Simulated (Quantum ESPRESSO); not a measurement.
# CrIr3: which magnetic order is lowest, part 2 of 2

A self-consistent run ends on one state, which hangs on the start. Several orders of CrIr3 are started in Quantum ESPRESSO and their energies compared.

Quantum ESPRESSO 7.5; PBE; plane waves with GBRV 1.5 PBE potentials, no spin-orbit coupling.

So far, absolute magnetization (μB): step 2 (run 1 (ferro +)) 2.55.

## 4. Run 3, typed as antiferro q=(0,1/2,1/2) +−

This order needs a doubled cell of 8 atoms.

File pw.in:

```
&CONTROL
  calculation = 'scf'
  prefix = 'pwscf'
  outdir = './tmp'
  pseudo_dir = './pseudo'
  disk_io = 'nowf'
/
&SYSTEM
  ibrav = 0
  nat = 8
  ntyp = 3
  ecutwfc = 40
  ecutrho = 280
  nbnd = 73
  occupations = 'smearing'
  smearing = 'fd'
  degauss = 0.00367493
  nspin = 2
  starting_magnetization(1) = 0.1786
  starting_magnetization(2) = -0.1786
  starting_magnetization(3) = 0
/
&ELECTRONS
  conv_thr = 1.6d-08
  electron_maxstep = 150
  mixing_beta = 0.3
/
ATOMIC_SPECIES
Cr1    51.9961 cr_pbe_v1.5.uspp.F.UPF
Cr2    51.9961 cr_pbe_v1.5.uspp.F.UPF
Ir    192.2170 ir_pbe_v1.2.uspp.F.UPF
CELL_PARAMETERS angstrom
   3.8141374133    0.0000000000    0.0000000000
   0.0000000000    7.6282748266    0.0000000000
   0.0000000000    3.8141374133    3.8141374133
ATOMIC_POSITIONS crystal
Cr1     0.0000000000    0.0000000000    0.0000000000
Cr2     0.0000000000    0.5000000000    0.0000000000
Ir      0.0000000000    0.0000000000    0.5000000000
Ir      0.0000000000    0.5000000000    0.5000000000
Ir      0.5000000000    0.2500000000    0.0000000000
Ir      0.5000000000    0.7500000000    0.0000000000
Ir      0.5000000000    0.7500000000    0.5000000000
Ir      0.5000000000    0.2500000000    0.5000000000
K_POINTS automatic
8 4 8 0 0 0
```

Command:

```sh
$ OMP_NUM_THREADS=1 mpirun -n 2 pw.x -nk 2 -in pw.in > pw.out
```

The program printed:

```text
     [... lines left out ...]
Program PWSCF v.7.5 starts
     [... lines left out ...]
     number of atoms/cell      =            8
     [... lines left out ...]
     number of electrons       =       118.00
     number of Kohn-Sham states=           73
     kinetic-energy cutoff     =      40.0000  Ry
     charge density cutoff     =     280.0000  Ry
     scf convergence threshold =      1.6E-08
     [... lines left out ...]
     16 Sym. Ops., with inversion, found
     [... lines left out ...]
     number of k points=    45  Fermi-Dirac smearing, width (Ry)=  0.0037
     [... lines left out ...]
     iteration # 31     ecut=    40.00 Ry     beta= 0.30
     [... lines left out ...]
     Magnetic moment per site  (integrated on atomic sphere of radius R)
     atom   1 (R=0.292)  charge= 12.6174  magn=  1.3256
     atom   2 (R=0.292)  charge= 12.6172  magn= -1.2817
     atom   3 (R=0.292)  charge= 12.7741  magn= -0.0009
     atom   4 (R=0.292)  charge= 12.7741  magn= -0.0009
     atom   5 (R=0.292)  charge= 12.7767  magn= -0.0012
     atom   6 (R=0.292)  charge= 12.7767  magn= -0.0012
     atom   7 (R=0.292)  charge= 12.7767  magn= -0.0012
     atom   8 (R=0.292)  charge= 12.7767  magn= -0.0012
     [... lines left out ...]
     the Fermi energy is    22.8566 ev
!    total energy              =   -1441.77757685 Ry
     estimated scf accuracy    <       0.00000002 Ry
     smearing contrib. (-TS)   =      -0.00515222 Ry
     [... lines left out ...]
     total magnetization       =     0.04 Bohr mag/cell
     absolute magnetization    =     3.01 Bohr mag/cell
     convergence has been achieved in  31 iterations
```

The job ended after 12 min (2 MPI ranks of Arm Neoverse V2, shared host; peak memory 0.76 GiB).

Spin moment in the atom's sphere by atom:

| atom | spin moment in the atom's sphere (μB) |
| --- | --- |
| Cr1 | 1.33 |
| Cr2 | -1.28 |
| Ir3 | 0.00 |
| Ir4 | 0.00 |
| Ir5 | 0.00 |
| Ir6 | 0.00 |
| Ir7 | 0.00 |
| Ir8 | 0.00 |

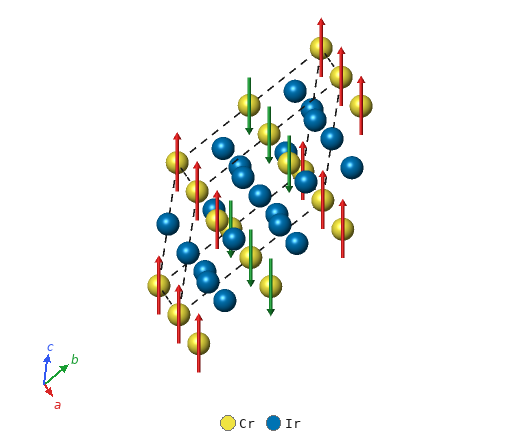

Spin moment in the atom's sphere as arrows, the longest 1.33 μB. Up and down stand for the sign. Arrows give size and sign along the axis of quantisation, drawn up and down the page. The two directions have two colours. 2×1×1 cells are drawn. Some periodic images of atoms are drawn too.

This step gave:

| Quantity | Value |
| --- | --- |
| smearing term TS | 0.07010 eV |
| magnetization | 0.039 μB |
| absolute magnetization | 3.012 μB |
| final state | antiferromagnetic |

## 5. Start 4: antiferro q=(0,0,1/2) +−

The cell is doubled to 8 atoms to hold this order.

File pw.in:

```
&CONTROL
  calculation = 'scf'
  prefix = 'pwscf'
  outdir = './tmp'
  pseudo_dir = './pseudo'
  disk_io = 'nowf'
/
&SYSTEM
  ibrav = 0
  nat = 8
  ntyp = 3
  ecutwfc = 40
  ecutrho = 280
  nbnd = 73
  occupations = 'smearing'
  smearing = 'fd'
  degauss = 0.00367493
  nspin = 2
  starting_magnetization(1) = 0.1786
  starting_magnetization(2) = -0.1786
  starting_magnetization(3) = 0
/
&ELECTRONS
  conv_thr = 1.6d-08
  electron_maxstep = 150
  mixing_beta = 0.3
/
ATOMIC_SPECIES
Cr1    51.9961 cr_pbe_v1.5.uspp.F.UPF
Cr2    51.9961 cr_pbe_v1.5.uspp.F.UPF
Ir    192.2170 ir_pbe_v1.2.uspp.F.UPF
CELL_PARAMETERS angstrom
   3.8141374133    0.0000000000    0.0000000000
   0.0000000000    3.8141374133    0.0000000000
   0.0000000000    0.0000000000    7.6282748266
ATOMIC_POSITIONS crystal
Cr1     0.0000000000    0.0000000000    0.0000000000
Cr2     0.0000000000    0.0000000000    0.5000000000
Ir      0.0000000000    0.5000000000    0.2500000000
Ir      0.0000000000    0.5000000000    0.7500000000
Ir      0.5000000000    0.5000000000    0.0000000000
Ir      0.5000000000    0.5000000000    0.5000000000
Ir      0.5000000000    0.0000000000    0.2500000000
Ir      0.5000000000    0.0000000000    0.7500000000
K_POINTS automatic
8 8 4 0 0 0
```

The program printed:

```text
     [... lines left out ...]
Program PWSCF v.7.5 starts
     [... lines left out ...]
     number of atoms/cell      =            8
     [... lines left out ...]
     number of electrons       =       118.00
     number of Kohn-Sham states=           73
     kinetic-energy cutoff     =      40.0000  Ry
     charge density cutoff     =     280.0000  Ry
     scf convergence threshold =      1.6E-08
     [... lines left out ...]
     16 Sym. Ops., with inversion, found
     [... lines left out ...]
     number of k points=    45  Fermi-Dirac smearing, width (Ry)=  0.0037
     [... lines left out ...]
     iteration # 26     ecut=    40.00 Ry     beta= 0.30
     [... lines left out ...]
     Magnetic moment per site  (integrated on atomic sphere of radius R)
     atom   1 (R=0.292)  charge= 12.6162  magn=  1.4295
     atom   2 (R=0.292)  charge= 12.6163  magn= -1.4232
     atom   3 (R=0.292)  charge= 12.7752  magn= -0.0003
     atom   4 (R=0.292)  charge= 12.7752  magn= -0.0003
     atom   5 (R=0.292)  charge= 12.7769  magn= -0.0329
     atom   6 (R=0.292)  charge= 12.7768  magn=  0.0326
     atom   7 (R=0.292)  charge= 12.7752  magn= -0.0003
     atom   8 (R=0.292)  charge= 12.7752  magn= -0.0003
     [... lines left out ...]
     the Fermi energy is    22.8617 ev
!    total energy              =   -1441.78427778 Ry
     estimated scf accuracy    <       0.00000001 Ry
     smearing contrib. (-TS)   =      -0.00448628 Ry
     [... lines left out ...]
     total magnetization       =     0.01 Bohr mag/cell
     absolute magnetization    =     3.35 Bohr mag/cell
     convergence has been achieved in  26 iterations
```

It took 7.9 min on 2 MPI ranks; peak memory 0.74 GiB.

This step gave:

- smearing term TS: 0.06104 eV
- magnetization: 0.005 μB
- absolute magnetization: 3.347 μB
- final state: antiferromagnetic
- largest moment: 1.429 μB

## 6. Run 5, typed as no spin polarisation

File pw.in:

```
&CONTROL
  calculation = 'scf'
  prefix = 'pwscf'
  outdir = './tmp'
  pseudo_dir = './pseudo'
  disk_io = 'nowf'
/
&SYSTEM
  ibrav = 0
  nat = 4
  ntyp = 2
  ecutwfc = 40
  ecutrho = 280
  nbnd = 39
  occupations = 'smearing'
  smearing = 'fd'
  degauss = 0.00367493
/
&ELECTRONS
  conv_thr = 8d-09
  electron_maxstep = 150
  mixing_beta = 0.3
/
ATOMIC_SPECIES
Cr     51.9961 cr_pbe_v1.5.uspp.F.UPF
Ir    192.2170 ir_pbe_v1.2.uspp.F.UPF
CELL_PARAMETERS angstrom
   3.8141374133    0.0000000000    0.0000000000
   0.0000000000    3.8141374133    0.0000000000
   0.0000000000    0.0000000000    3.8141374133
ATOMIC_POSITIONS crystal
Cr      0.0000000000    0.0000000000    0.0000000000
Ir      0.0000000000    0.5000000000    0.5000000000
Ir      0.5000000000    0.5000000000    0.0000000000
Ir      0.5000000000    0.0000000000    0.5000000000
K_POINTS automatic
8 8 8 0 0 0
```

The program printed:

```text
     [... lines left out ...]
Program PWSCF v.7.5 starts
     [... lines left out ...]
     number of atoms/cell      =            4
     [... lines left out ...]
     number of electrons       =        59.00
     number of Kohn-Sham states=           39
     kinetic-energy cutoff     =      40.0000  Ry
     charge density cutoff     =     280.0000  Ry
     scf convergence threshold =      8.0E-09
     [... lines left out ...]
     48 Sym. Ops., with inversion, found
     [... lines left out ...]
     number of k points=    35  Fermi-Dirac smearing, width (Ry)=  0.0037
     [... lines left out ...]
     iteration # 19     ecut=    40.00 Ry     beta= 0.30
     [... lines left out ...]
     the Fermi energy is    22.9127 ev
!    total energy              =    -720.88545212 Ry
     estimated scf accuracy    <          9.4E-10 Ry
     smearing contrib. (-TS)   =      -0.00337388 Ry
     [... lines left out ...]
     convergence has been achieved in  19 iterations
```

Elapsed: 33 s, on 2 MPI ranks; peak memory 0.25 GiB.

Read from the output:

| Property | Result |
| --- | --- |
| smearing term TS | 0.04590 eV |
| final state | non-magnetic (no spin polarisation) |

## 7. Ranking

An order is kept where moments of 0.15 μB or more survive with the typed signs; meshes match where a doubled cell samples the same k points as the first cell.

Ferrimagnetic means that a moment over 0.15 μB on a transition or rare-earth metal, induced ones included, opposes the net moment. Orders:

| start | final state | typed order kept | energy over the lowest (meV a seeded atom) | largest site moment (μB) | net moment (μB a cell of the first run) | mesh matched | CPU time (s) |
| --- | --- | --- | --- | --- | --- | --- | --- |
| ferro + | ferrimagnetic | yes | 0 | 1.78 | 1.241 | yes | 162.6 |
| antiferro q=(1/2,1/2,1/2) +- | non-magnetic | no | 211.2 | 0 | 0 | yes | 841.1 |
| antiferro q=(0,1/2,1/2) +- | antiferromagnetic | yes | 165.7 | 1.326 | 0.0196 | yes | 1403 |
| antiferro q=(0,0,1/2) +- | antiferromagnetic | yes | 120.1 | 1.429 | 0.002543 | yes | 949.4 |
| no spin polarisation | non-magnetic | - | 211.1 | 0 | 0 | yes | 64.88 |

## 8. Energy mapping

E = −Σ J e·e over ordered pairs of unit vectors, so each pair counts twice. As many shells are taken as there are differences of energy, so the couplings are solved for and no residual tests the model; further shells are folded in, and shells whose pairs keep their relative signs in all orders cancel and are not probed. Couplings from the energies:

| pair | distance (Å) | neighbours an atom | J (meV) |
| --- | --- | --- | --- |
| Cr-Cr | 3.814 | 6 | 11.4 |
| Cr-Cr | 5.394 | 12 | 4.66 |

## 9. Outcome

- lowest state found: ferrimagnetic (from ferro +)
- largest site moment: 1.78 μB
- next state with moments: antiferromagnetic, 120 meV a seeded atom higher
- state without moments: 211 meV a seeded atom higher
- J of the weightiest shell (Cr-Cr, 3.81 Å; E = −Σ J e·e, ordered pairs): 11.4 meV

In words: 1 start lost its moments. The largest moment changes by 26 % between the kept orders, so a model of rigid spins is rough here. This is the lowest of 5 collinear or spinless starts, no proof of the ground state.

[Logs and program files are shortened in this print: banners, set-up blocks, solver, clock and traceback lines can be left out without a mark of their own.]

[Logs are printed without paths, hosts, clocks, repeated set-up lines and the standing remarks that a program may print on its own settings, such as how far it seeks lower states.]

[Hosts, paths, dates, database ids (printed as entryN), source tags and the programs' standing remarks are cut or masked in the printed files.]

[Where a cell is said to come from a database of computed structures, the database is the Materials Project.]
